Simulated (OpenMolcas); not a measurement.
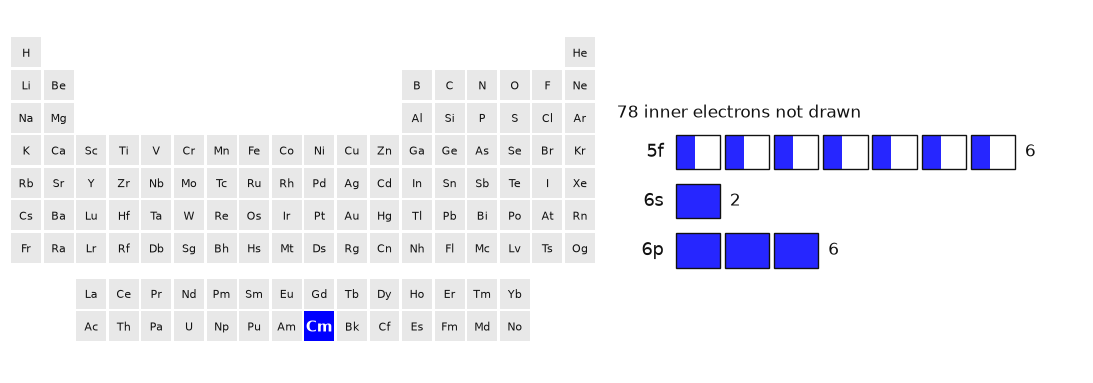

*Left, the place of curium in the periodic table; right, the outer shells of the leading configuration of the lowest level: a box for each of the 2l + 1 orbitals, shaded by the share of the shell that is filled, with the electron count at the right.*

# Cm⁴⁺: multiconfigurational calculation (part 1 of 2)

- system: Cm⁴⁺, among 6 point charges of −2 e at 2.76 Å, trigonal antiprism (D3d), axial distortion 0.9, whose field is part of the energies.
- method: state-averaged CASSCF, active space 6 electrons in the shell 5f, basis ANO-RCC-VTZP, DKH2 scalar Hamiltonian, spin-orbit coupling by RASSI with atomic mean-field integrals (OpenMolcas)

### Key numbers

- outcome: converged
- energy of the lowest spin-free term: −31197.71971 hartree
- energy of the lowest spin-orbit level: −31197.79016 hartree
- largest spread among components of a term: 0.4 cm⁻¹
- hardware: 1 CPU thread, shared host
- wall time: 2.8 min

### Remarks

Without dynamic correlation the splittings between terms come out too large, often by 20 to 50 %. To bear in mind: high states of lower spin cut, order of 5f levels may be wrong; point charges have no covalency; spin-free states above about 40,000 cm⁻¹ are left out of the spin-orbit step.

### The input
```
&GATEWAY
Coord
1

Cm 0.0 0.0 0.0
Basis=ANO-RCC-VTZP
Group=XYZ
NoMove
AngMom=0.0 0.0 0.0
AMFI
XField
3 Angstrom 0
0.000000 2.091258 1.801177 -2.000000
1.811083 -1.045629 1.801177 -2.000000
1.811083 1.045629 -1.801177 -2.000000
&SEWARD
&RASSCF
FileOrb=start.orb
Symmetry=1
Spin=7
nActEl=6 0 0
Inactive=21 22
Ras2=0 7
CIRoot=7 7 1
SDav=7
CIMx=300
Iter=120 100
PrWF=0.3
OrbListing=Nothing
MaxOrb=0
>>> COPY $Project.JobIph JOB001
&RASSCF
FileOrb=start.orb
Symmetry=1
Spin=5
nActEl=6 0 0
Inactive=21 22
Ras2=0 7
CIRoot=140 140 1
SDav=140
CIMx=300
Iter=120 100
PrWF=0.3
OrbListing=Nothing
MaxOrb=0
CIOnly
>>> COPY $Project.JobIph JOB002
&RASSCF
FileOrb=start.orb
Symmetry=1
Spin=3
nActEl=6 0 0
Inactive=21 22
Ras2=0 7
CIRoot=162 162 1
SDav=588
CIMx=300
Iter=120 100
PrWF=0.3
OrbListing=Nothing
MaxOrb=0
CIOnly
>>> COPY $Project.JobIph JOB003
&RASSCF
FileOrb=start.orb
Symmetry=1
Spin=1
nActEl=6 0 0
Inactive=21 22
Ras2=0 7
CIRoot=162 162 1
SDav=490
CIMx=300
Iter=120 100
PrWF=0.3
OrbListing=Nothing
MaxOrb=0
CIOnly
>>> COPY $Project.JobIph JOB004
&RASSI
NrOfJobIphs=3 7 89 73
1 2 3 4 5 6 7
1 2 3 4 5 6 7 8 9 10 11 12 13 14 15 16 17 18 19 20 21 22 23 24 25 26 27
28 29 30 31 32 33 34 35 36 37 38 39 40 41 42 43 44 45 46 47 48 49 50 51
52 53 54 55 56 57 58 59 60 61 62 63 64 65 66 67 68 69 70 71 72 73 74 75
76 77 78 79 80 81 82 83 84 85 86 87 88 89
1 2 3 4 5 6 7 8 9 10 11 12 13 14 15 16 17 18 19 20 21 22 23 24 25 26 27
28 29 30 31 32 33 34 35 36 37 38 39 40 41 42 43 44 45 46 47 48 49 50 51
52 53 54 55 56 57 58 59 60 61 62 63 64 65 66 67 68 69 70 71 72 73
IphNames
JOB001
JOB002
JOB003
EJob
SpinOrbit
DIPRint=1.0
SOCoupling=1000.0
Subsets=2
Property=9
'ANGMOM' 1 'ANGMOM' 2 'ANGMOM' 3 'MLTPL  1' 1 'MLTPL  1' 2 'MLTPL  1' 3
'AMFI' 1 'AMFI' 2 'AMFI' 3
SOProperty=3
'ANGMOM' 1 'ANGMOM' 2 'ANGMOM' 3
```

The file start.orb holds starting orbitals from an earlier step. A driver script formed the levels outside the program, from RASSI's spin-orbit matrix and the active-space energies, averaged over the components of each term or state.

Command:
```bash
OMP_NUM_THREADS=1 MOLCAS_MEM=2252 MOLCAS_PROJECT=a pymolcas a.inp > a.log  # once for each step of the input, in one work folder
```

### The program's output (extracts)
```
--- SEWARD ---
Basis set label: CM.ANO-RCC...9S8P6D4F2G1H.

      Electronic valence basis set:
      ------------------
      Associated Effective Charge  96.000000 au
      Associated Actual Charge     96.000000 au
      Nuclear Model: Point charge

      Shell  nPrim  nBasis  Cartesian Spherical Contaminant
         s      26       9        X
         p      23       8        X
         d      17       6                 X
         f      13       4                 X
         g       5       2                 X
         h       3       1                 X
                  Relativistic Douglas-Kroll-Hess integrals:
                    - DKH order of Hamiltonian: 2
                    - DKH order of Properties : 0
                  Atomic mean-field integrals
--- RASSCF ---
Wave function specifications:
      -----------------------------

      Number of closed shell electrons          86
      Number of electrons in active shells       6
      Max number of holes in RAS1 space          0
      Max nr of electrons in RAS3 space          0
      Number of inactive orbitals               43
      Number of active orbitals                  7
      Number of secondary orbitals              70
      Spin quantum number                      3.0
      State symmetry                             1
Orbital specifications:
      -----------------------

      Symmetry species                           1   2
                                                ag  au
      Frozen orbitals                            0   0
      Inactive orbitals                         21  22
      Active orbitals                            0   7
      RAS1 orbitals                              0   0
      RAS2 orbitals                              0   7
      RAS3 orbitals                              0   0
      Secondary orbitals                        36  34
      Deleted orbitals                           0   0
      Number of basis functions                 57  63
      Number of CSFs                             7
      Number of root(s) required                 7
      Iter CI   SX   CI       RASSCF       Energy    max ROT     max BLB   max BLB  Level Ln srch  Step   QN
          iter iter root      energy       change     param      element    value   shift minimum  type update
 Nr of preliminary CI iterations:   1
      Total energies have been shifted. Add               -31000.00 au
        1   1   11    0  -197.49038372    0.00E+00  -1.06E-01*  21  22 1  4.06E-01*  0.00   0.00    SX    NO
        2   1   13    0  -197.66500372   -1.75E-01*  5.96E-02   21  24 1 -1.84E-01*  0.00   0.00    SX    NO
        3   1   12    0  -197.69035189   -2.53E-02*  4.52E-02   21  24 1  1.14E-01*  0.00   0.00    SX    NO
        4   1   13    0  -197.70303162   -1.27E-02*  3.45E-02   21  24 1 -8.76E-02*  0.00   0.00    SX    NO
        5   1   12    0  -197.70882016   -5.79E-03*  1.38E-02   21  24 1  6.47E-02*  0.00   0.57    LS   YES
        6   1   11    0  -197.71698101   -8.16E-03*  1.95E-03   20  34 1 -3.94E-03*  0.00   1.08    QN   YES
        7   1    9    0  -197.71703622   -5.52E-05*  4.30E-04   23  46 2 -2.45E-04*  0.00   0.95    QN   YES
        8   1    8    0  -197.71703682   -5.95E-07*  1.42E-04   25  31 2 -1.01E-04*  0.00   0.74    QN   YES
        9   1    6    0  -197.71703693   -1.16E-07* -1.30E-05   15  24 1  1.77E-05   0.00   0.94    QN   YES
       10   1    6    0  -197.71703693   -2.27E-09   4.50E-06   10  46 2  5.87E-06   0.00   0.86    QN   YES
      Convergence after 10 iterations
       11   1    6    0  -197.71703693   -6.91E-11   4.50E-06   23  35 2  7.55E-07   0.00   0.86    QN   YES
      Natural orbitals and occupation numbers for root  1
      sym 2:   1.000000   1.000000   1.000000   0.000000   1.000000   1.000000   1.000000
      Natural orbitals and occupation numbers for root  2
      sym 2:   1.000000   1.000000   0.000000   1.000000   1.000000   1.000000   1.000000
      Natural orbitals and occupation numbers for root  3
      sym 2:   1.000000  -0.000000   1.000000   1.000000   1.000000   1.000000   1.000000
::    RASSCF root number  1 Total energy: -31197.71971263
::    RASSCF root number  2 Total energy: -31197.71957665
::    RASSCF root number  3 Total energy: -31197.71957665
::    RASSCF root number  4 Total energy: -31197.71773191
::    RASSCF root number  5 Total energy: -31197.71773190
::    RASSCF root number  6 Total energy: -31197.71254449
::    RASSCF root number  7 Total energy: -31197.71238431
--- RASSCF ---
Wave function specifications:
      -----------------------------

      Number of closed shell electrons          86
      Number of electrons in active shells       6
      Max number of holes in RAS1 space          0
      Max nr of electrons in RAS3 space          0
      Number of inactive orbitals               43
      Number of active orbitals                  7
      Number of secondary orbitals              70
      Spin quantum number                      2.0
      State symmetry                             1
Orbital specifications:
      -----------------------

      Symmetry species                           1   2
                                                ag  au
      Frozen orbitals                            0   0
      Inactive orbitals                         21  22
      Active orbitals                            0   7
      RAS1 orbitals                              0   0
      RAS2 orbitals                              0   7
      RAS3 orbitals                              0   0
      Secondary orbitals                        36  34
      Deleted orbitals                           0   0
      Number of basis functions                 57  63
      Number of CSFs                           140
      Number of root(s) required               140
      Iter CI   SX   CI       RASSCF       Energy    max ROT     max BLB   max BLB  Level Ln srch  Step   QN
          iter iter root      energy       change     param      element    value   shift minimum  type update
 Nr of preliminary CI iterations:   1
        1   1    0    0-31197.53891348    0.00E+00   0.00E+00   29  45 2 -1.20E-02*  0.00   0.00    SX    NO
      Natural orbitals and occupation numbers for root  1
      sym 2:   0.958898   0.799708   0.843197   0.795694   0.843197   0.799708   0.959599
      Natural orbitals and occupation numbers for root  2
      sym 2:   0.920936   0.912498   0.773222   0.807505   0.778606   0.930888   0.876345
      Natural orbitals and occupation numbers for root  3
      sym 2:   0.950708   0.796571   0.788429   0.808180   0.952113   0.852769   0.851230
::    RASSCF root number  1 Total energy: -31197.62588533
::    RASSCF root number  2 Total energy: -31197.62536097
::    RASSCF root number  3 Total energy: -31197.62536097
::    RASSCF root number  4 Total energy: -31197.62463716
::    RASSCF root number  5 Total energy: -31197.62463716
::    RASSCF root number  6 Total energy: -31197.61607838
::    RASSCF root number  7 Total energy: -31197.61607838
::    RASSCF root number  8 Total energy: -31197.61527900
::    RASSCF root number  9 Total energy: -31197.61526149
::    RASSCF root number 10 Total energy: -31197.61526149
::    RASSCF root number 11 Total energy: -31197.61481591
::    RASSCF root number 12 Total energy: -31197.61481591
::    RASSCF root number 13 Total energy: -31197.61475854
::    RASSCF root number 14 Total energy: -31197.61436655
::    RASSCF root number 15 Total energy: -31197.61436655
::    RASSCF root number 16 Total energy: -31197.61409208
::    RASSCF root number 17 Total energy: -31197.61279932
::    RASSCF root number 18 Total energy: -31197.61277322
::    RASSCF root number 19 Total energy: -31197.61277322
::    RASSCF root number 20 Total energy: -31197.61266875
::    RASSCF root number 21 Total energy: -31197.61266875
::    RASSCF root number 22 Total energy: -31197.61262305
::    RASSCF root number 23 Total energy: -31197.60984134
::    RASSCF root number 24 Total energy: -31197.60972620
::    RASSCF root number 25 Total energy: -31197.60972620
::    RASSCF root number 26 Total energy: -31197.60944481
::    RASSCF root number 27 Total energy: -31197.60944481
::    RASSCF root number 28 Total energy: -31197.60894030
::    RASSCF root number 29 Total energy: -31197.60859504
::    RASSCF root number 30 Total energy: -31197.60661699
--- RASSCF ---
Wave function specifications:
      -----------------------------

      Number of closed shell electrons          86
      Number of electrons in active shells       6
      Max number of holes in RAS1 space          0
      Max nr of electrons in RAS3 space          0
      Number of inactive orbitals               43
      Number of active orbitals                  7
      Number of secondary orbitals              70
      Spin quantum number                      1.0
      State symmetry                             1
Orbital specifications:
      -----------------------

      Symmetry species                           1   2
                                                ag  au
      Frozen orbitals                            0   0
      Inactive orbitals                         21  22
      Active orbitals                            0   7
      RAS1 orbitals                              0   0
      RAS2 orbitals                              0   7
      RAS3 orbitals                              0   0
      Secondary orbitals                        36  34
      Deleted orbitals                           0   0
      Number of basis functions                 57  63
      Number of CSFs                           588
      Number of root(s) required               162
      Iter CI   SX   CI       RASSCF       Energy    max ROT     max BLB   max BLB  Level Ln srch  Step   QN
          iter iter root      energy       change     param      element    value   shift minimum  type update
 Nr of preliminary CI iterations:   1
        1   1    0    0-31197.52955424    0.00E+00   0.00E+00   29  45 2 -1.52E-02*  0.00   0.00    SX    NO
      Natural orbitals and occupation numbers for root  1
      sym 2:   1.003283   0.481093   0.481091   0.988224   1.021375   1.021388   1.003546
      Natural orbitals and occupation numbers for root  2
      sym 2:   1.003283   0.481093   0.481091   0.988224   1.021388   1.021375   1.003546
      Natural orbitals and occupation numbers for root  3
      sym 2:   0.995855   0.773451   1.015554   0.421375   1.015567   0.773441   1.004758
::    RASSCF root number  1 Total energy: -31197.54922617
::    RASSCF root number  2 Total energy: -31197.54922617
::    RASSCF root number  3 Total energy: -31197.54873237
::    RASSCF root number  4 Total energy: -31197.54873237
::    RASSCF root number  5 Total energy: -31197.54840108
::    RASSCF root number  6 Total energy: -31197.54840108
::    RASSCF root number  7 Total energy: -31197.54830730
::    RASSCF root number  8 Total energy: -31197.54824617
::    RASSCF root number  9 Total energy: -31197.54824601
::    RASSCF root number 10 Total energy: -31197.54774201
::    RASSCF root number 11 Total energy: -31197.54774201
::    RASSCF root number 12 Total energy: -31197.54726517
::    RASSCF root number 13 Total energy: -31197.54726517
::    RASSCF root number 14 Total energy: -31197.54678871
::    RASSCF root number 15 Total energy: -31197.54678155
::    RASSCF root number 16 Total energy: -31197.54628915
::    RASSCF root number 17 Total energy: -31197.54628915
::    RASSCF root number 18 Total energy: -31197.54581959
::    RASSCF root number 19 Total energy: -31197.54581959
::    RASSCF root number 20 Total energy: -31197.54554428
::    RASSCF root number 21 Total energy: -31197.54518807
::    RASSCF root number 22 Total energy: -31197.54504282
::    RASSCF root number 23 Total energy: -31197.54504282
::    RASSCF root number 24 Total energy: -31197.54491416
::    RASSCF root number 25 Total energy: -31197.54491416
::    RASSCF root number 26 Total energy: -31197.54487399
::    RASSCF root number 27 Total energy: -31197.54359251
::    RASSCF root number 28 Total energy: -31197.54358597
::    RASSCF root number 29 Total energy: -31197.54318829
::    RASSCF root number 30 Total energy: -31197.54318829
--- RASSCF ---
Wave function specifications:
      -----------------------------

      Number of closed shell electrons          86
      Number of electrons in active shells       6
      Max number of holes in RAS1 space          0
      Max nr of electrons in RAS3 space          0
      Number of inactive orbitals               43
      Number of active orbitals                  7
      Number of secondary orbitals              70
      Spin quantum number                      0.0
      State symmetry                             1
Orbital specifications:
      -----------------------

      Symmetry species                           1   2
                                                ag  au
      Frozen orbitals                            0   0
      Inactive orbitals                         21  22
      Active orbitals                            0   7
      RAS1 orbitals                              0   0
      RAS2 orbitals                              0   7
      RAS3 orbitals                              0   0
      Secondary orbitals                        36  34
      Deleted orbitals                           0   0
      Number of basis functions                 57  63
      Number of CSFs                           490
      Number of root(s) required               162
      Iter CI   SX   CI       RASSCF       Energy    max ROT     max BLB   max BLB  Level Ln srch  Step   QN
          iter iter root      energy       change     param      element    value   shift minimum  type update
 Nr of preliminary CI iterations:   1
        1   1    0    0-31197.48692801    0.00E+00   0.00E+00   29  45 2 -1.74E-02*  0.00   0.00    SX    NO
      Natural orbitals and occupation numbers for root  1
      sym 2:   1.152361   0.800267   0.800264   0.095578   1.152363   0.992030   1.007138
      Natural orbitals and occupation numbers for root  2
      sym 2:   1.152341   0.800294   0.800291   0.095563   1.152343   0.992148   1.007021
      Natural orbitals and occupation numbers for root  3
      sym 2:   0.999536   0.476027   0.476034   0.979565   1.029900   1.029978   1.008960
::    RASSCF root number  1 Total energy: -31197.51578645
::    RASSCF root number  2 Total energy: -31197.51578644
::    RASSCF root number  3 Total energy: -31197.51559032
::    RASSCF root number  4 Total energy: -31197.51559032
::    RASSCF root number  5 Total energy: -31197.51522360
::    RASSCF root number  6 Total energy: -31197.51522360
::    RASSCF root number  7 Total energy: -31197.51462759
::    RASSCF root number  8 Total energy: -31197.51462739
::    RASSCF root number  9 Total energy: -31197.51398599
::    RASSCF root number 10 Total energy: -31197.51398599
::    RASSCF root number 11 Total energy: -31197.51397409
::    RASSCF root number 12 Total energy: -31197.51336825
::    RASSCF root number 13 Total energy: -31197.51336825
::    RASSCF root number 14 Total energy: -31197.51279678
::    RASSCF root number 15 Total energy: -31197.51279671
::    RASSCF root number 16 Total energy: -31197.51228789
::    RASSCF root number 17 Total energy: -31197.51228789
::    RASSCF root number 18 Total energy: -31197.51185674
::    RASSCF root number 19 Total energy: -31197.51185674
::    RASSCF root number 20 Total energy: -31197.51155446
::    RASSCF root number 21 Total energy: -31197.51144626
::    RASSCF root number 22 Total energy: -31197.51123415
::    RASSCF root number 23 Total energy: -31197.51123415
::    RASSCF root number 24 Total energy: -31197.51107465
::    RASSCF root number 25 Total energy: -31197.51107465
::    RASSCF root number 26 Total energy: -31197.51102026
::    RASSCF root number 27 Total energy: -31197.50916457
::    RASSCF root number 28 Total energy: -31197.50916457
::    RASSCF root number 29 Total energy: -31197.50839669
::    RASSCF root number 30 Total energy: -31197.50839601
```

(Continued in part 2.)
